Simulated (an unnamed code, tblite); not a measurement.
# The cluster C3B: spin-state energies by level

Is the doublet the ground state of the cluster C3B? Other spin states are computed and compared level by level.

Computed with the unnamed code, Gaussian basis. Level: as each input shows.

Plan: quartet, relaxed (GFN1-xTB, GFN2-xTB, PBE0-D4/def2-TZVP, PBE-D4/def2-TZVP, r2SCAN-D4/def2-TZVP, BLYP-D4/def2-TZVP, B2PLYP/def2-TZVP, LC-ωPBE/def2-TZVP, LDA/def2-TZVP, HF/def2-TZVP, HF/6-31G, B3LYP-D4/6-31G, CCSD(T)/def2-TZVPP, MP2/def2-TZVP, RPA/def2-TZVP); the doublet's energies come from earlier runs.

## Step 1: The geometry

The doublet was relaxed beforehand with PBE-D4/def2-TZVP. At that level it is the lowest of the isomers that a small search found.

4 atoms, charge 0, spin multiplicity 2.

Atoms are counted from 1 here; the program's logs count them from 0.

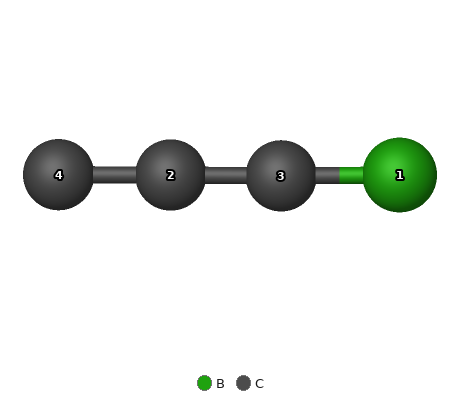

The structure; boron green, carbon dark grey; atoms are numbered from 1 in the order of the file.

## Step 2: Relaxing the quartet

The input, in.yaml:

```yaml
crystal:
  periodic: [false, false, false]
  atoms:
    - {symbol: B, position_ang: [-0.327588, -0.859955, -1.796822]}
    - {symbol: C, position_ang: [0.109929, 0.282612, 0.593102]}
    - {symbol: C, position_ang: [-0.109607, -0.263357, -0.561051]}
    - {symbol: C, position_ang: [0.327266, 0.840699, 1.764771]}
basis:
  gaussian: {orbitals: def2-TZVP}
magnetization: {spin_polarized: true, initial_magnetization: 3}
hamiltonian: {xc: pbe, dispersion: d4}
scf: {lower_state_search: "off"}
output: {orbitals: {seedname: orbitals}}
relax: {f_tol: 0.02, max_steps: 100}
```

The run is started by

```bash
> dft run in.yaml --threads 4 --pin off --events-out ev --progress --plain --max-ram 3916MiB
```

What it wrote, cut to the lines that bear on the results:

```text
Functional definition: PBE
  name "PBE"
  cite "Perdew, Burke & Ernzerhof, Phys. Rev. Lett. 77, 3865 (1996) doi:10.1103/PhysRevLett.77.3865"
  parent pbe
[...]
709 factors; their error is unknown
[...]
mean field -3774.57755326 eV, -138.7131665817 hartree, gradient 2.9e-6 eV, S^2 3.768744; 0 other end points of the search recorded, 0 dependent functions left out
[...]
reference -3774.57759401 eV, -138.7131680794 hartree; 13, 10 occupied and 111, 114 virtual orbitals, 709 factors
relax step   1: F+E_penalty+E_count = -3774.65787774 eV  Δ(F+E_penalty+E_count) = +0.000e0 eV  max|allowed force component| = 3.709e-1 eV/Å  Δτ_max = 0.0000 Å  (20 SCF iters, accepted)
[...]
relax step   3: F+E_penalty+E_count = -3774.65894235 eV  Δ(F+E_penalty+E_count) = -1.370e-4 eV  max|allowed force component| = 2.185e-2 eV/Å  Δτ_max = 0.0019 Å  (25 SCF iters, accepted)
[...]
relax step   4: F+E_penalty+E_count = -3774.65903242 eV  Δ(F+E_penalty+E_count) = -9.007e-5 eV  max|allowed force component| = 3.710e-4 eV/Å  Δτ_max = 0.0046 Å  (28 SCF iters, accepted)
Total energy: -3774.65907321 eV, -138.7161623846 hartree
Atom 0 at    -0.331663    -0.858146    -1.798584 Å, force    -0.000171     0.000138     0.000031 eV/Å
Atom 1 at     0.109363     0.282993     0.593108 Å, force    -0.000144     0.000162     0.000120 eV/Å
Atom 2 at    -0.102878    -0.265856    -0.557355 Å, force     0.000371    -0.000200     0.000087 eV/Å
Atom 3 at     0.325178     0.841008     1.762832 Å, force    -0.000056    -0.000099    -0.000238 eV/Å
Dipole moment:    -0.126846    -0.328108    -0.687726 e Å
Checks for a lower state left out: stability, starts, cluster_reference, orbital_swaps, neighbouring_geometries, increment
```

Wall time 2.6 s (4 threads of Arm Neoverse V1, shared host).

Relaxation path:

```csv
step,energy from step 1 (eV),largest force component (eV/Å)
1,0.0000,0.3709
2,-0.0009,0.1065
3,-0.0011,0.0218
4,-0.0012,0.0004
```

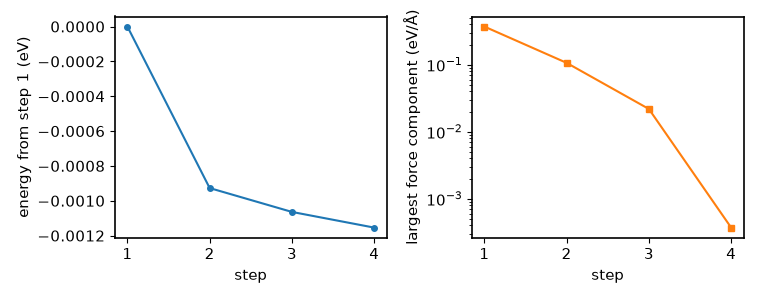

Energy and force, step by step.

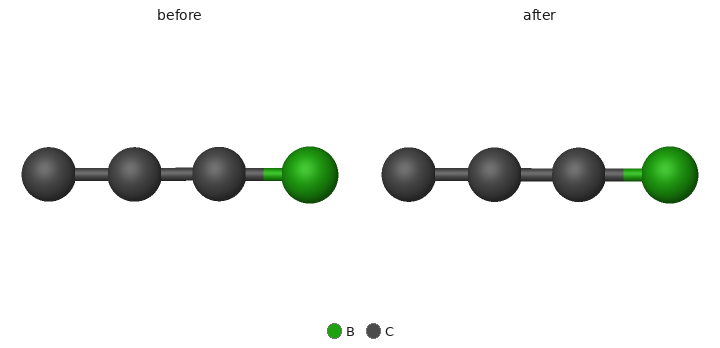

The geometry before (left) and after (right).

Close pairs (by a distance rule), those that changed most:

```csv
bond,before (Å),after (Å),change (Å)
B1–C3,1.389,1.394,+0.005
C2–C3,1.296,1.292,-0.003
C2–C4,1.316,1.314,-0.002
```

## Step 3: Quartet, GFN1-xTB

Tight binding, by tblite at 300 K electronic temperature and without a spin-polarisation term:

```python
tblite.interface.Calculator('GFN1-xTB', numbers, positions, charge=0, uhf=3).singlepoint()
```

Energy -200.9173 eV.

## Step 4: Quartet, GFN2-xTB

Tight binding, by tblite at 300 K electronic temperature and without a spin-polarisation term:

```python
tblite.interface.Calculator('GFN2-xTB', numbers, positions, charge=0, uhf=3).singlepoint()
```

Energy -197.9703 eV.

## Step 5: Quartet, PBE0-D4/def2-TZVP

start.molden holds the orbitals of an earlier run on this state, given as this run's starting guess.

The input, in.yaml:

```yaml
crystal:
  periodic: [false, false, false]
  atoms:
    - {symbol: B, position_ang: [-0.331663, -0.858146, -1.798584]}
    - {symbol: C, position_ang: [0.109363, 0.282993, 0.593108]}
    - {symbol: C, position_ang: [-0.102878, -0.265856, -0.557355]}
    - {symbol: C, position_ang: [0.325178, 0.841008, 1.762832]}
basis:
  gaussian: {orbitals: def2-TZVP, initial_orbitals: start.molden}
magnetization: {spin_polarized: true, initial_magnetization: 3}
hamiltonian: {xc: pbe0, dispersion: d4}
output: {orbitals: {seedname: orbitals}}
```

Same command.

What it wrote:

```text
Functional definition: PBE0
  name "PBE0"
  cite "Adamo & Barone, J. Chem. Phys. 110, 6158 (1999) doi:10.1063/1.478522"
  cite "Perdew, Burke & Ernzerhof, Phys. Rev. Lett. 77, 3865 (1996) doi:10.1103/PhysRevLett.77.3865"
  parent pbe
  parameter a = 0.25
  parameter kappa = 0.804
  parameter beta = 0.06672455060314922
  exchange = (1 - a)*pbe_x(kappa = kappa, mu = beta*pi^2/3) + a*exact_x
  correlation = pbe_c(beta = beta)
709 factors; their error is unknown
mean field evaluation 1: about -3774.5259 eV, gradient 5.0e0 eV
mean field evaluation 2: about -3774.6075 eV, gradient 1.1e-1 eV
mean field evaluation 4: about -3774.6187 eV, gradient 9.8e-4 eV
mean field evaluation 8: about -3768.4651 eV, gradient 3.2e1 eV
mean field evaluation 16: about -3774.6087 eV, gradient 1.7e-1 eV
mean field evaluation 32: about -3774.3186 eV, gradient 2.0e0 eV
mean field -3774.61873243 eV, -138.7146798885 hartree, gradient 1.7e-5 eV, S^2 3.797433; 3 other end points of the search recorded, 0 dependent functions left out
reference -3774.61876342 eV, -138.7146810272 hartree; 13, 10 occupied and 111, 114 virtual orbitals, 709 factors
Total energy: -3774.68604783 eV, -138.7171536837 hartree
```

It took 1.7 s on 4 threads of Arm Neoverse V1, shared host.

HOMO -7.82 eV, LUMO -4.27 eV (over both spins); ⟨S²⟩ 3.797 (pure: 3.75).

## Step 6: Quartet, PBE-D4/def2-TZVP

Edit in.yaml of step 5 so:

```diff
@@ -10,3 +10,4 @@
 magnetization: {spin_polarized: true, initial_magnetization: 3}
-hamiltonian: {xc: pbe0, dispersion: d4}
+hamiltonian: {xc: pbe, dispersion: d4}
+scf: {omitted_lower_state_checks: [starts]}
 output: {orbitals: {seedname: orbitals}}
```

Launched as before.

What it wrote:

```text
Functional definition: PBE
  name "PBE"
  cite "Perdew, Burke & Ernzerhof, Phys. Rev. Lett. 77, 3865 (1996) doi:10.1103/PhysRevLett.77.3865"
  parent pbe
  parameter kappa = 0.804
  parameter beta = 0.06672455060314922
  exchange = pbe_x(kappa = kappa, mu = beta*pi^2/3)
  correlation = pbe_c(beta = beta)
these checks for a lower state are left out or cut short: starts
709 factors; their error is unknown
mean field evaluation 1: about -3774.5110 eV, gradient 4.8e0 eV
mean field evaluation 2: about -3774.5881 eV, gradient 1.0e-1 eV
mean field evaluation 4: about -3774.5787 eV, gradient 1.8e-3 eV
mean field evaluation 8: about -3774.5787 eV, gradient 9.4e-6 eV
mean field -3774.57869325 eV, -138.7132084754 hartree, gradient 9.4e-6 eV, S^2 3.768647; 0 other end points of the search recorded, 0 dependent functions left out
reference -3774.57873403 eV, -138.7132099743 hartree; 13, 10 occupied and 111, 114 virtual orbitals, 709 factors
Total energy: -3774.65907321 eV, -138.7161623845 hartree
Checks for a lower state left out: starts
```

Run time: 1 s. Hardware: 4 threads of Arm Neoverse V1, shared host.

From the report: HOMO -6.79 eV, LUMO -5.31 eV (over both spins); ⟨S²⟩ 3.769 (pure: 3.75).

## Step 7: Quartet, r2SCAN-D4/def2-TZVP

Edit in.yaml of step 6 so:

```diff
@@ -10,3 +10,3 @@
 magnetization: {spin_polarized: true, initial_magnetization: 3}
-hamiltonian: {xc: pbe, dispersion: d4}
+hamiltonian: {xc: r2scan, dispersion: d4}
 scf: {omitted_lower_state_checks: [starts]}
```

Same command.

What it wrote:

```text
Functional definition: r2SCAN
  name "r2SCAN"
  cite "Furness, Kaplan, Ning, Perdew & Sun, J. Phys. Chem. Lett. 11, 8208 (2020) doi:10.1021/acs.jpclett.0c02405"
  cite "Furness, Kaplan, Ning, Perdew & Sun, J. Phys. Chem. Lett. 11, 9248 (2020) doi:10.1021/acs.jpclett.0c03077"
  parent r2scan
  parameter k0 = 0.174
  parameter k1 = 0.065
  parameter a1 = 4.9479
  exchange = r2scan_x(k0 = k0, k1 = k1, a1 = a1)
  correlation = r2scan_c
these checks for a lower state are left out or cut short: starts
709 factors; their error is unknown
mean field evaluation 1: about -3777.4656 eV, gradient 3.0e0 eV
mean field evaluation 2: about -3777.4975 eV, gradient 3.6e-2 eV
mean field evaluation 4: about -3777.4892 eV, gradient 2.8e-4 eV
mean field evaluation 8: about -3777.4892 eV, gradient 1.6e-5 eV
mean field -3777.48918774 eV, -138.8201671755 hartree, gradient 1.6e-5 eV, S^2 3.790061; 0 other end points of the search recorded, 0 dependent functions left out
reference -3777.48920235 eV, -138.8201677121 hartree; 13, 10 occupied and 111, 114 virtual orbitals, 709 factors
Total energy: -3777.50783881 eV, -138.8208525895 hartree
Checks for a lower state left out: starts
```

Run time: 1.9 s. Hardware: 4 threads of Arm Neoverse V1, shared host.

HOMO -7.07 eV, LUMO -4.97 eV (over both spins); ⟨S²⟩ 3.790 (pure: 3.75).

## Step 8: Quartet, BLYP-D4/def2-TZVP

Edit in.yaml of step 7 so:

```diff
@@ -10,3 +10,3 @@
 magnetization: {spin_polarized: true, initial_magnetization: 3}
-hamiltonian: {xc: r2scan, dispersion: d4}
+hamiltonian: {xc: {name: BLYP}, dispersion: d4}
 scf: {omitted_lower_state_checks: [starts]}
```

Same command.

What it wrote:

```text
Functional definition: BLYP
  name "BLYP"
  cite "Becke, Phys. Rev. A 38, 3098 (1988) doi:10.1103/PhysRevA.38.3098"
  cite "Lee, Yang & Parr, Phys. Rev. B 37, 785 (1988) doi:10.1103/PhysRevB.37.785"
  parameter beta = 0.0042
  parameter a = 0.04918
  parameter b = 0.132
  parameter c = 0.2533
  parameter d = 0.349
  exchange = b88_x(beta = beta)
  correlation = lyp_c(a = a, b = b, c = c, d = d)
these checks for a lower state are left out or cut short: starts
709 factors; their error is unknown
mean field evaluation 1: about -3778.5771 eV, gradient 7.0e0 eV
mean field evaluation 2: about -3778.7356 eV, gradient 2.0e-1 eV
mean field evaluation 4: about -3778.7262 eV, gradient 2.8e-1 eV
mean field evaluation 8: about -3778.7264 eV, gradient 1.9e-5 eV
mean field -3778.72635329 eV, -138.8656321708 hartree, gradient 1.9e-5 eV, S^2 3.763340; 0 other end points of the search recorded, 0 dependent functions left out
reference -3778.72666375 eV, -138.8656435798 hartree; 13, 10 occupied and 111, 114 virtual orbitals, 709 factors
Total energy: -3778.90812293 eV, -138.8723120818 hartree
Checks for a lower state left out: starts
```

Wall time 0.85 s (4 threads of Arm Neoverse V1, shared host).

HOMO -6.51 eV, LUMO -5.24 eV (over both spins); ⟨S²⟩ 3.763 (pure: 3.75).

## Step 9: Quartet, B2PLYP/def2-TZVP

Edit in.yaml of step 8 so:

```diff
@@ -10,4 +10,3 @@
 magnetization: {spin_polarized: true, initial_magnetization: 3}
-hamiltonian: {xc: {name: BLYP}, dispersion: d4}
+hamiltonian: {xc: {name: B2PLYP}}
 scf: {omitted_lower_state_checks: [starts]}
-output: {orbitals: {seedname: orbitals}}
```

The command is unchanged.

What it wrote, cut to the lines that bear on the results:

```text
Functional definition: B2PLYP
  name "B2PLYP"
  cite "Grimme, J. Chem. Phys. 124, 034108 (2006) doi:10.1063/1.2148954"
  cite "Becke, Phys. Rev. A 38, 3098 (1988) doi:10.1103/PhysRevA.38.3098"
  cite "Lee, Yang & Parr, Phys. Rev. B 37, 785 (1988) doi:10.1103/PhysRevB.37.785"
[...]
786 factors; integrals over basis functions are off by at most 1.1e-3 eV
[...]
mean field -3771.97031350 eV, -138.6173522879 hartree, gradient 2.0e-6 eV, S^2 3.835461; 0 other end points of the search recorded, 0 dependent functions left out
4 core orbitals not correlated: weight in the atoms' cores, before any rotation towards them, 1.000 or more for the frozen orbitals, at most 0.000 for the correlated occupied ones
reference -3771.97046063 eV, -138.6173576947 hartree; 9, 6 occupied and 111, 114 virtual orbitals, 786 factors
second order -15.20139215 eV of doubles, -0.00000000 eV of singles
Total energy: -3776.07483651 eV, -138.7681907263 hartree
Checks for a lower state left out: starts
```

Wall time 1.4 s (4 threads of Arm Neoverse V1, shared host).

Report: ⟨S²⟩ 3.835 (pure: 3.75).

## Step 10: Quartet, LC-ωPBE/def2-TZVP

Edit in.yaml of step 9 so:

```diff
@@ -10,3 +10,4 @@
 magnetization: {spin_polarized: true, initial_magnetization: 3}
-hamiltonian: {xc: {name: B2PLYP}}
+hamiltonian: {xc: {name: LC-wPBE}}
 scf: {omitted_lower_state_checks: [starts]}
+output: {orbitals: {seedname: orbitals}}
```

The command is unchanged.

What it wrote, cut to the lines that bear on the results:

```text
Functional definition: LC-wPBE
  name "LC-wPBE"
  cite "Vydrov & Scuseria, J. Chem. Phys. 125, 234109 (2006) doi:10.1063/1.2409292"
  cite "Heyd & Scuseria, J. Chem. Phys. 120, 7274 (2004) doi:10.1063/1.1668634"
  cite "Ernzerhof & Perdew, J. Chem. Phys. 109, 3313 (1998) doi:10.1063/1.476928"
  cite "Perdew, Burke & Ernzerhof, Phys. Rev. Lett. 77, 3865 (1996) doi:10.1103/PhysRevLett.77.3865"
  parent pbe
[...]
709 factors; their error is unknown
204 factors; integrals over basis functions are off by at most 7.3e-5 eV
[...]
mean field -3775.63827221 eV, -138.7521472842 hartree, gradient 1.6e-5 eV, S^2 3.863098; 0 other end points of the search recorded, 0 dependent functions left out
reference -3775.63827222 eV, -138.7521472845 hartree; 13, 10 occupied and 111, 114 virtual orbitals, 709 factors
Total energy: -3775.63827222 eV, -138.7521472845 hartree
Checks for a lower state left out: starts
```

Wall time 1.1 s (4 threads of Arm Neoverse V1, shared host).

Report: HOMO -10.41 eV, LUMO -1.92 eV (over both spins); ⟨S²⟩ 3.863 (pure: 3.75).

[end of part 1 of 2]
